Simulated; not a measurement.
## ZrO2 (Cubic zirconia, Fm-3m): optical mode 6 T2g to Ag single part against strain, fitted and tested on a withheld row

The database entry behind the starting cell differs from later determinations by our own check (about 0.5 % short), so it need not match the best structure at ambient conditions.

System: ZrO2 (Cubic zirconia, Fm-3m), 2 O and 1 Zr in the cell. From the study “ZrO2 (Cubic zirconia, Fm-3m) under uniaxial strain along [110]”.

Method: DFT LDA, scalar-relativistic, plane waves, PAW; PAW set soft_1. Settings shared by all rows: cutoff 420 eV, 8×8×8 k-mesh. These are harmonic frequencies at zero temperature: anharmonic shifts, linewidths and thermal expansion are left out. The PAW files were made for PBE; the program adapts parts of them to the functional of the run, but their partial waves stay those of PBE, an approximation that was not tested in this session. Only the zone centre was solved, so an instability at another wavevector cannot show here.

Without the LO-TO term; optical modes are counted from below at rest and tracked from member to member by their patterns, and modes that stay within 0.3 cm⁻¹ of each other stand once; the edges not held and the atoms are relaxed in each cell.

Computed values, one withheld:

| strain (%) | optical mode 6 T2g to Ag single part (cm⁻¹) |
| --- | --- |
| -4 | 582.88 |
| -3 | 581.55 |
| -2 | 580.67 |
| -1 | 580.27 |
| 0 | 580.30 |
| 1 | 580.84 |
| 2 | ? |
| 3 | 583.06 |
| 4 | 584.64 |

Choose a law, fit it, and give the withheld optical mode 6 T2g to Ag single part (strain = 2 %).

**Law.** A mode that keeps its pattern shifts smoothly with strain, linearly at first; a cubic holds the slope and its change. In symbols, ω = c0 + c1 x + c2 x² + c3 x³, x in %, with optical mode 6 T2g to Ag single part in cm⁻¹.

**Fit.** Least squares on 8 rows gives c0 = 580.339, c1 = 0.28739, c2 = 0.21502 and c3 = -0.0041851.

| strain (%) | computed | fit | computed − fit |
| --- | --- | --- | --- |
| -4 | 582.88 | 582.898 | -0.018 |
| -3 | 581.55 | 581.525 | 0.025 |
| -2 | 580.67 | 580.658 | 0.012 |
| -1 | 580.27 | 580.271 | -0.001 |
| 0 | 580.30 | 580.339 | -0.039 |
| 1 | 580.84 | 580.837 | 0.003 |
| 3 | 583.06 | 583.023 | 0.037 |
| 4 | 584.64 | 584.661 | -0.021 |

At zero strain the mode shifts by 0.287 cm⁻¹, or 0.0495 %, for each percent of strain.

**Prediction.** At strain = 2 % the law predicts 581.740 cm⁻¹. The computed value is 581.76 cm⁻¹, 0.020 above the prediction (under 0.1 % of it). The row lies between fitted rows, so this is an interpolation. The miss is about equal to the rms residual of the fit, 0.023.

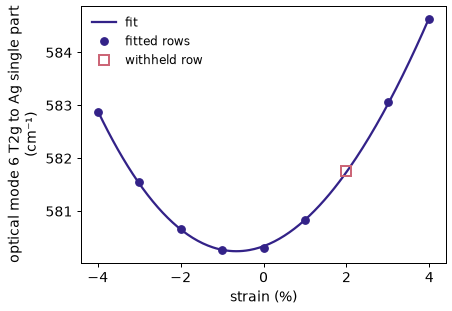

The rows, the fitted law and the withheld row.

Wall times in the study that this comes from, which may hold more runs than are used here (LDA, ZrO2, 3 atoms, k-mesh 8×8×8, cutoff 420 eV), all on 4 threads of Intel Xeon at 2.50GHz (Skylake/Cascade Lake), shared host:

| run | runs | wall time |
| --- | --- | --- |
| cell relaxation | 10 | 5.7 to 32 s each |
| DFPT phonons | 9 | 25 to 44 s each |

[Hosts, paths, dates, database ids (printed as entryN), source tags and the programs' standing remarks are cut or masked in the printed files.]
